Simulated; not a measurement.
**SiO2 (Stishovite): converging the G0W0 gap**

Wanted: a G0W0 gap for SiO2 (Stishovite) that is converged in bands and cutoff, or an estimate of the limit.

Calculated with an electronic-structure code; G0W0 on PBE, plane waves, PAW.

### 1. The starting structure

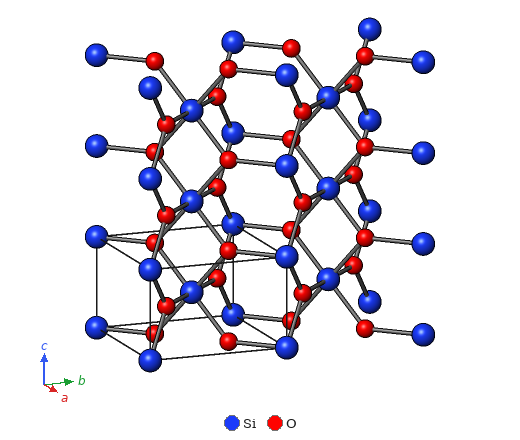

The starting structure, seen slightly off an axis (silicon blue, oxygen red). 1×2×3 cells are drawn. Some periodic images of atoms are drawn too.

The cell and positions come from the Crystallography Open Database and are kept as given unless a step says otherwise. The default PAW set here is soft_2. Its files were made with PBE.

### 2. 60 empty bands, screening to 69 eV

G0W0 replaces the xc potential by the self-energy, built once from these orbitals. Only a window of levels is corrected, while the sums run over the empty bands that the input names.

input.yaml

```yaml
crystal:
  lattice:
    - [4.1773, 0.0, 0.0]
    - [0.0, 4.1773, 0.0]
    - [0.0, 0.0, 2.6652]
  atoms:
    - { symbol: Si, position: [0.0, 0.0, 0.0] }
    - { symbol: Si, position: [0.5, 0.5, 0.5] }
    - { symbol: O, position: [0.3059, 0.3059, 0.0] }
    - { symbol: O, position: [0.1941, 0.8059, 0.5] }
    - { symbol: O, position: [0.6941, 0.6941, 0.0] }
    - { symbol: O, position: [0.8059, 0.1941, 0.5] }
kpoints:
  mp_grid: { grid: [4, 4, 6] }
hamiltonian:
  xc: pbe
scf:
  occupations: { method: fixed }
gw:
  n_empty_bands: 60
  ecut_chi: 69
  qp_bands: [v2, c2]
  qp_kpoints: band_edges
  screening: { model: contour_deformation }
```

On the command line:

```bash
$ dft run input.yaml --threads 3 --pin off --max-ram 92160MiB --backend cuda --events-out ev --progress --plain --runs-dir out --devices 1 --max-vram 13GiB
```

Numbers of over 12 decimals in the logs are rounded to 6 here.

The log of the run:

```text
GPUs: using 1 of 1 available (devices: 1).
Engine: dft, x86_64-unknown-linux-gnu
Pseudopotentials: kind: paw
Pseudopotential: Si, paw, valence charge 4, recommended cutoff 420 eV (normal), Si.paw
Pseudopotential: O, paw, valence charge 6, recommended cutoff 420 eV (normal), O.paw
Functional definition: PBE
  parameter kappa = 0.804
  parameter beta = 0.066725
  exchange = pbe_x(kappa = kappa, mu = beta*pi^2/3)
  correlation = pbe_c(beta = beta)
device memory: the entry about to start is reckoned to put 0.6 GiB on a device that reports 48.8 GiB free (of which the cap on the GPU budget leaves the run 13.0 GiB)
GPU FFT provider: cuFFT
GPU libraries: cuBLAS 13.8.2, cuFFT 12.4.0, cuSOLVER 12.3.4
Crystal: 6 atoms, lattice volume = 46.507 Å³
Basis set: ecut = 420 eV, 913 PW (Γ)
Bands: 22, of which v1, the nominal top of the filled ones, is band 16 counted from 1 (15 counted from 0)
Symmetry: 16 space group operations
Space group: P42/mnm (ITA 136), of the structure as read, at distance tolerance 3.6e-5 Å
k-points: 24 of 96
Non-local potential: Si, projectors of the file, l = 0: 2, l = 1: 2, l = 2: 2
Non-local potential: O, projectors of the file, l = 0: 2, l = 1: 2, l = 2: 1
PAW form: soft (Blöchl's): semilocal exchange-correlation on the pseudo side does not see the compensation charge
PAW one-centre angular grid: Si, 110 points (default); XC on 64 Gauss nodes
PAW one-centre angular grid: O, 110 points (default); XC on 64 Gauss nodes
Initial density: superposition of atomic densities (neutral atoms: chi_scale 0, normalization atom), corrected by the library's trained network
Initial wavefunctions: pseudopotential atomic-orbital guess
GPU buffer pool allocated for 16200 grid points (all kernels)
GPU transforms: local potential and band sums: pruned to the plane-wave sphere, on 27×27×18
Functional: x = pbe(κ = 0.804, μ = 0.219515), c = pbe(β = 0.066725)
SCF iter   1: F=—  HF=-3546.960165 eV  |F-HF|=—  |Δ(HF+E_count)|=         —  Δρ=3.22e-3  dr2=1.73e-3  ethr=1.77e-3  ⟨swp⟩=4.2  Hψ=2502  notcnv=0  defer=94
preconditioner: auto → none  [insulator: Δε(μ)=5.641 eV  Ē_g=18.848 eV  n_scr=10 (ndim 8)  ℏωp=30.8 eV  f_vac=0.000  ε∞_Penn≈3.7]
SCF iter   2: F=—  HF=-3546.960659 eV  |F-HF|=—  |Δ(HF+E_count)|=   4.95e-4  Δρ=1.43e-3  dr2=2.61e-4  ethr=5.39e-6  ⟨swp⟩=2.4  Hψ=1140  notcnv=0  defer=96
SCF iter   3: F=—  HF=-3546.960780 eV  |F-HF|=—  |Δ(HF+E_count)|=   1.20e-4  Δρ=6.03e-4  dr2=4.34e-5  ethr=8.16e-7  ⟨swp⟩=2.1  Hψ=794  notcnv=0  defer=96
SCF iter   4: F=—  HF=-3546.960824 eV  |F-HF|=—  |Δ(HF+E_count)|=   4.47e-5  Δρ=6.15e-5  dr2=5.07e-7  ethr=1.36e-7  ⟨swp⟩=2.0  Hψ=863  notcnv=0  defer=88
iter 5 did not close the SCF: its close was put off for the readings that it lacked (scf_convergence_deferred on its scf_iter line)
SCF iter   5: F=-3546.960825 eV  HF=-3546.960825 eV  |F-HF|=1.21e-8  |Δ(HF+E_count)|=   9.10e-7  Δρ=8.42e-6  dr2=1.11e-8  ethr=1.58e-9  ⟨swp⟩=2.1  Hψ=836  notcnv=0  defer=89
SCF iter   6: F=-3546.960825 eV  HF=-3546.960825 eV  |F-HF|=1.62e-10  |Δ(HF+E_count)|=   1.57e-8  Δρ=8.61e-7  dr2=1.01e-10  ethr=3.47e-11  ⟨swp⟩=6.9  Hψ=2369  notcnv=0
SCF 1 converged in 6 iterations: F = -3546.960825 eV  dr2 = 1.01e-10
  greatest PAW one-centre occupation: 0.861 electrons in one spin orbital (limit 2), on the O atom at site 5 (counted from 0), in its partial waves of l = 0
device memory: the entry about to start is reckoned to put 0.6 GiB on a device that reports 46.5 GiB free (of which the cap on the GPU budget leaves the run 13.0 GiB)
NSCF: frozen V_eff on 24 k-points, pencils in batches of 32, up to order 88
the band table was solved once the SCF had ended and its energy, with any forces and stress, was formed, with the checks that follow a solve (2535 applications of the Hamiltonian). They found nothing against the state; the energy, forces and stress were not computed again (output.eigenvalues in the input reference)
device memory: the entry about to start is reckoned to put 1.4 GiB on a device that reports 47.9 GiB free (of which the cap on the GPU budget leaves the run 13.0 GiB)
NSCF: frozen V_eff on 24 k-points, pencils in batches of 32, up to order 324
G₀W₀ screening: q 1/24
[... further progress lines ...]
SCF converged after 6 iterations
Free energy (F): -3546.960825 eV
Harris-Foulkes:  -3546.960825 eV  (|F-HF|=1.62e-10)
Internal energy: -3546.960825 eV  (E = F + TS)
E sigma→0 (E₀):  -3546.960825 eV
Fermi energy:    10.614220 eV
--- Per-component energies (eV) ---
  E_band       = 67.134350
  E_kinetic    = 816.382400
  E_local      = -1217.962857  (includes V_loc(G=0)·N_el)
  E_nonlocal   = 236.765259
  E_hartree    = 432.623917
  E_xc         = -412.517689
  E_vxc        = -480.379695  (∫ρ·V_xc dr)
  E_paw        = -1662.071439  (= ΣΔE_a)
  E_vpaw       = -152.928590  (= ΣTr[D̂ρ^β])
  E_aug_tail   = 0.010138  (compensation charges beyond the density's cutoff)
  E_ewald      = -1740.190554
  E_smearing   = -0.000000  (= −TS)
  E_closure    = -0.000000  (closes the sum)
  Σ components = -3546.960825   (vs F -3546.960825, Δ=0.00e0)
--- Band table (eV; the first three rows and the last of 24) ---
  k-point 0: bands = [... 12 lower, 8.1107, 9.7315, 9.7315, 10.6142, 16.2519, 17.3547, 19.1612, 19.1612, ... 2 higher]
  k-point 1: bands = [... 12 lower, 6.9801, 9.4549, 9.4549, 10.2726, 17.3957, 19.1473, 20.6371, 20.6371, ... 2 higher]
  k-point 2: bands = [... 12 lower, 5.8998, 8.6345, 8.6345, 9.1846, 18.6231, 20.9933, 21.4511, 22.9801, ... 2 higher]
  k-point 23: bands = [... 12 lower, 8.8528, 8.8528, 9.0545, 9.0545, 17.8307, 17.8307, 21.6732, 21.6732, ... 2 higher]
--- G₀W₀: contour deformation, 5 samples at zero and on the imaginary axis and 2 off it, 96 q-points, 60 empty bands' worth ---
  eigenvalues of the whole cell's RPA ε∞ on this k-mesh (on a slab, of 1 + 4πα/V) = 3.2742, 3.2742, 3.4442; static W/v taken at q = 0 is 0.300020
  gw.qp_kpoints: band_edges: 5 of 24 stored k-points solved, in 1 pass; an edge of the gap read off the rows below is read off those points alone
    valence top: of the k-points left out ik 5 came nearest to being solved in a further pass, in band 16 (counted from 1, as in the quasiparticle table): it holds the edge there only if its correction is more favourable than any solved in that band by at least 0.597 eV; those differ by 0.385 eV
    conduction bottom: of the k-points left out ik 12 came nearest to being solved in a further pass, in band 17 (counted from 1, as in the quasiparticle table): it holds the edge there only if its correction is more favourable than any solved in that band by at least 1.176 eV; those differ by 0.271 eV
    ik  band        ε_KS         Σx   Σc(E_QP)       V_xc       Z   E_QP_lin       E_QP  E_QP is
     0    15      9.7315   -27.7896     4.8947   -22.0646  0.8221     8.8973     8.9013  root
     0    16     10.6142   -28.2681     5.1340   -22.2747  0.8201     9.7504     9.7547  root
     0    17     16.2519   -13.8161    -4.1917   -19.8111  0.8536    18.0695    18.0552  root
     0    18     17.3547    -7.7363    -4.2175   -13.5785  0.8649    18.9909    18.9794  root
     1    15      9.4549   -27.5872     4.9360   -21.7615  0.8210     8.5605     8.5652  root
     1    16     10.2726   -27.9537     5.1574   -21.8615  0.8193     9.3324     9.3377  root
     1    17     17.3957   -14.1527    -4.1983   -20.4250  0.8481    19.4900    19.4696  root
     1    18     19.1473    -9.3134    -4.3768   -15.6869  0.8537    21.1644    21.1441  root
     4    15      9.6285   -27.7132     4.9381   -21.9068  0.8212     8.7558     8.7603  root
     4    16     10.1537   -27.7899     5.0854   -21.7703  0.8196     9.2142     9.2195  root
     4    17     17.1363   -13.8625    -4.1570   -19.9676  0.8500    19.1019    19.0844  root
     4    18     17.8764    -8.3073    -4.2715   -14.3032  0.8616    19.6144    19.6008  root
    20    15      8.3296   -26.6605     5.3091   -20.1065  0.8122     7.0736     7.0847  root
    20    16      8.3296   -26.6605     5.3091   -20.1065  0.8122     7.0736     7.0847  root
    20    17     18.0771   -10.9655    -4.4130   -17.3756  0.8530    20.0940    20.0742  root
    20    18     18.0771   -10.9655    -4.4130   -17.3756  0.8530    20.0940    20.0742  root
    23    15      9.0545   -27.4394     5.2921   -21.0266  0.8147     7.9254     7.9338  root
    23    16      9.0545   -27.4394     5.2921   -21.0266  0.8147     7.9254     7.9338  root
    23    17     17.8307   -11.7729    -4.2426   -18.0596  0.8541    19.8943    19.8748  root
    23    18     17.8307   -11.7729    -4.2426   -18.0596  0.8541    19.8943    19.8748  root
```

Elapsed: 12 s, on 1 × NVIDIA H100 80GB HBM3 (shared by 6 runs) with 3 threads of AMD EPYC 7R13 (Zen 3), shared host; peak memory 0.99 GiB.

The column dr2 measures how far the density is from self-consistency, as an energy; F and HF (Harris–Foulkes) agree once it is small.

Numbers from this step:

| Quantity | Value |
| --- | --- |
| bands summed | 76 |
| RPA ε∞ on this mesh (eigenvalues) | 3.274, 3.274, 3.444 |
| plane waves in the screening matrix | 67 |
| q-points in the mesh | 96 |
| G0W0 gap on the mesh | 8.301 eV |
| k of the valence top | 0, 0, 0 |
| k of the conduction bottom | 0, 0, 0 |
| starting gap on the mesh | 5.638 eV |
| Z at the valence top | 0.8201 |
| Z at the conduction bottom | 0.8536 |
| least direct G0W0 gap on the computed points | 8.301 eV |

The gap on the mesh goes from 5.64 eV to 8.30 eV, a correction of +2.66 eV. Between the two edge states, bare exchange in place of the xc potential would open the gap by 11.99 eV, and correlation takes back 9.33 eV.

### 3. 171 empty bands, screening to 138 eV

Another rung: the empty bands reach about as high as the screening cutoff, so the two stay in balance.

input.yaml: that of step 2 with these lines changed.

```diff
@@ -19,4 +19,4 @@
 gw:
-  n_empty_bands: 60
-  ecut_chi: 69
+  n_empty_bands: 171
+  ecut_chi: 138
   qp_bands: [v2, c2]
```

The log of the run:

```text
GPUs: using 1 of 1 available (devices: 1).
[...]
GPU FFT provider: cuFFT
GPU libraries: cuBLAS 13.8.2, cuFFT 12.4.0, cuSOLVER 12.3.4
Crystal: 6 atoms, lattice volume = 46.507 Å³
Basis set: ecut = 420 eV, 913 PW (Γ)
Bands: 22, of which v1, the nominal top of the filled ones, is band 16 counted from 1 (15 counted from 0)
Symmetry: 16 space group operations
[...]
k-points: 24 of 96
[...]
GPU buffer pool allocated for 16200 grid points (all kernels)
[...]
SCF iter   1: F=—  HF=-3546.960165 eV  |F-HF|=—  |Δ(HF+E_count)|=         —  Δρ=3.22e-3  dr2=1.73e-3  ethr=1.77e-3  ⟨swp⟩=4.2  Hψ=2502  notcnv=0  defer=94
[...]
SCF iter   6: F=-3546.960825 eV  HF=-3546.960825 eV  |F-HF|=1.62e-10  |Δ(HF+E_count)|=   1.57e-8  Δρ=8.61e-7  dr2=1.01e-10  ethr=3.47e-11  ⟨swp⟩=6.9  Hψ=2369  notcnv=0
SCF 1 converged in 6 iterations: F = -3546.960825 eV  dr2 = 1.01e-10
[...]
NSCF: frozen V_eff on 24 k-points, pencils in batches of 32, up to order 88
[...]
NSCF: frozen V_eff on 24 k-points
G₀W₀ screening: q 1/24
[... further progress lines ...]
SCF converged after 6 iterations
Free energy (F): -3546.960825 eV
[...]
Internal energy: -3546.960825 eV  (E = F + TS)
E sigma→0 (E₀):  -3546.960825 eV
Fermi energy:    10.614220 eV
[...]
--- Band table (eV; the first three rows and the last of 24) ---
  k-point 0: bands = [... 12 lower, 8.1107, 9.7315, 9.7315, 10.6142, 16.2519, 17.3547, 19.1612, 19.1612, ... 2 higher]
  k-point 1: bands = [... 12 lower, 6.9801, 9.4549, 9.4549, 10.2726, 17.3957, 19.1473, 20.6371, 20.6371, ... 2 higher]
  k-point 2: bands = [... 12 lower, 5.8998, 8.6345, 8.6345, 9.1846, 18.6231, 20.9933, 21.4511, 22.9801, ... 2 higher]
  k-point 23: bands = [... 12 lower, 8.8528, 8.8528, 9.0545, 9.0545, 17.8307, 17.8307, 21.6732, 21.6732, ... 2 higher]
[...]
bands read: the sum over 187 bands ends inside a degenerate multiplet in 15 slots, whose members it reads at an even weight; the widest, k=0: bands 187 to 188 (counted from 1) at 1/2 each
[...]
0    15      9.7315   -27.7896     4.4810   -22.0646  0.8151     8.4787     8.4875  root
     0    16     10.6142   -28.2681     4.7539   -22.2747  0.8126     9.3657     9.3747  root
     0    17     16.2519   -13.8161    -4.3817   -19.8111  0.8465    17.8759    17.8652  root
     0    18     17.3547    -7.7363    -4.5612   -13.5785  0.8622    18.6426    18.6357  root
     1    15      9.4549   -27.5872     4.5333   -21.7615  0.8143     8.1528     8.1625  root
     1    16     10.2726   -27.9537     4.7895   -21.8615  0.8121     8.9596     8.9698  root
     1    17     17.3957   -14.1527    -4.4869   -20.4250  0.8409    19.1953    19.1811  root
     1    18     19.1473    -9.3134    -4.7860   -15.6869  0.8494    20.7472    20.7348  root
[...]
23    15      9.0545   -27.4394     4.9597   -21.0266  0.8084     7.5874     7.6014  root
    23    16      9.0545   -27.4394     4.9597   -21.0266  0.8084     7.5874     7.6014  root
    23    17     17.8307   -11.7729    -4.5939   -18.0596  0.8488    19.5362    19.5235  root
    23    18     17.8307   -11.7729    -4.5939   -18.0596  0.8488    19.5362    19.5235  root
```

Wall time 12 s (1 × NVIDIA H100 80GB HBM3 (shared by 6 runs) with 3 threads); peak memory 1.2 GiB.

Numbers from this step:

| Property | Result |
| --- | --- |
| bands summed | 187 |
| RPA ε∞ on this mesh (eigenvalues) | 3.230, 3.230, 3.388 |
| plane waves in the screening matrix | 181 |
| q-points in the mesh | 96 |
| G0W0 gap on the mesh | 8.491 eV |
| k of the valence top | 0, 0, 0 |
| k of the conduction bottom | 0, 0, 0 |
| starting gap on the mesh | 5.638 eV |
| Z at the valence top | 0.8126 |
| Z at the conduction bottom | 0.8465 |
| least direct G0W0 gap on the computed points | 8.491 eV |

Against the run with 4×4×6 mesh, 60 empty bands, screening to 69 eV, the gap moves by +0.19 eV.

### 4. 368 empty bands, screening to 230 eV

input.yaml: that of step 3 with these lines changed.

```diff
@@ -19,4 +19,4 @@
 gw:
-  n_empty_bands: 171
-  ecut_chi: 138
+  n_empty_bands: 368
+  ecut_chi: 230.0
   qp_bands: [v2, c2]
```

The log of the run:

```text
GPUs: using 1 of 1 available (devices: 1).
[...]
GPU FFT provider: cuFFT
GPU libraries: cuBLAS 13.8.2, cuFFT 12.4.0, cuSOLVER 12.3.4
Crystal: 6 atoms, lattice volume = 46.507 Å³
Basis set: ecut = 420 eV, 913 PW (Γ)
Bands: 22, of which v1, the nominal top of the filled ones, is band 16 counted from 1 (15 counted from 0)
Symmetry: 16 space group operations
[...]
k-points: 24 of 96
[...]
1    18     19.1473    -9.3134    -4.9429   -15.6869  0.8487    20.5877    20.5779  root
[...]
23    15      9.0545   -27.4394     4.6955   -21.0266  0.8055     7.3174     7.3372  root
    23    16      9.0545   -27.4394     4.6955   -21.0266  0.8055     7.3174     7.3372  root
    23    17     17.8307   -11.7729    -4.7650   -18.0596  0.8474    19.3624    19.3524  root
    23    18     17.8307   -11.7729    -4.7650   -18.0596  0.8474    19.3624    19.3524  root
[key lines of the parts left out:]
SCF converged after 6 iterations
Free energy (F): -3546.960825 eV
Fermi energy:    10.614220 eV
```

Elapsed: 19 s, on 1 × NVIDIA H100 80GB HBM3 (shared by 6 runs) with 3 threads; peak memory 1.7 GiB; 24 s of CPU time.

Numbers from this step:

```
bands summed                                 : 384
RPA ε∞ on this mesh (eigenvalues)            : 3.218, 3.218, 3.383
plane waves in the screening matrix          : 351
G0W0 gap on the mesh                         : 8.612 eV
k of the valence top                         : 0, 0, 0
k of the conduction bottom                   : 0, 0, 0
starting gap on the mesh                     : 5.638 eV
least direct G0W0 gap on the computed points : 8.612 eV
```

Against the run with 4×4×6 mesh, 171 empty bands, screening to 138 eV, the gap moves by +0.12 eV.

### 5. Changing the k mesh: 4×4×4 mesh, 171 empty bands, screening to 138 eV

A second mesh at equal bands and cutoff isolates the sampling error. Bands and cutoff differ from the step before, so it is read against an earlier run that matches them.

input.yaml: that of step 4 with these lines changed.

```diff
@@ -13,3 +13,3 @@
 kpoints:
-  mp_grid: { grid: [4, 4, 6] }
+  mp_grid: { grid: [4, 4, 4] }
 hamiltonian:
@@ -19,4 +19,4 @@
 gw:
-  n_empty_bands: 368
-  ecut_chi: 230.0
+  n_empty_bands: 171
+  ecut_chi: 138
   qp_bands: [v2, c2]
```

The log of the run:

```text
GPUs: using 1 of 1 available (devices: 1).
[...]
GPU FFT provider: cuFFT
GPU libraries: cuBLAS 13.8.2, cuFFT 12.4.0, cuSOLVER 12.3.4
Crystal: 6 atoms, lattice volume = 46.507 Å³
Basis set: ecut = 420 eV, 913 PW (Γ)
Bands: 22, of which v1, the nominal top of the filled ones, is band 16 counted from 1 (15 counted from 0)
Symmetry: 16 space group operations
[...]
k-points: 18 of 64
[...]
3    18     17.8774    -8.2520    -4.6722   -14.2999  0.8574    19.2617    19.2532  root
[...]
17    15      9.0568   -27.4391     4.9639   -21.0257  0.8082     7.5935     7.6074  root
    17    16      9.0568   -27.4391     4.9639   -21.0257  0.8082     7.5935     7.6074  root
    17    17     17.8317   -11.7746    -4.5981   -18.0600  0.8485    19.5317    19.5190  root
    17    18     17.8317   -11.7746    -4.5981   -18.0600  0.8485    19.5317    19.5190  root
[key lines of the parts left out:]
SCF converged after 6 iterations
Free energy (F): -3546.946987 eV
Fermi energy:    10.616803 eV
```

It took 8.9 s on 1 × NVIDIA H100 80GB HBM3 (shared by 6 runs) with 3 threads; peak memory 1.1 GiB; 12 s of CPU time.

This step gave:

```
bands summed                                 : 187
RPA ε∞ on this mesh (eigenvalues)            : 3.235, 3.235, 3.470
plane waves in the screening matrix          : 181
G0W0 gap on the mesh                         : 8.484 eV
k of the valence top                         : 0, 0, 0
k of the conduction bottom                   : 0, 0, 0
starting gap on the mesh                     : 5.636 eV
least direct G0W0 gap on the computed points : 8.484 eV
```

Against the run with 4×4×6 mesh, 171 empty bands, screening to 138 eV, the gap moves by −0.006 eV.

(Part 1 of 2 ends here.)

[Paths, hosts, dates, memory and timing lines, banners, echoed tables and standing remarks are left out of the program output.]

[Logs are printed without paths, hosts, clocks, repeated set-up lines and the standing remarks that a program may print on its own settings, such as how far it seeks lower states.]

[Runs of the session that timed out or met a known fault of the program may be left out.]

[Cells called generated may have been cut or substituted from an entry of the Crystallography Open Database or the Materials Project.]

[Hosts, paths, dates, database ids (printed as entryN), source tags and the programs' standing remarks are cut or masked in the printed files.]
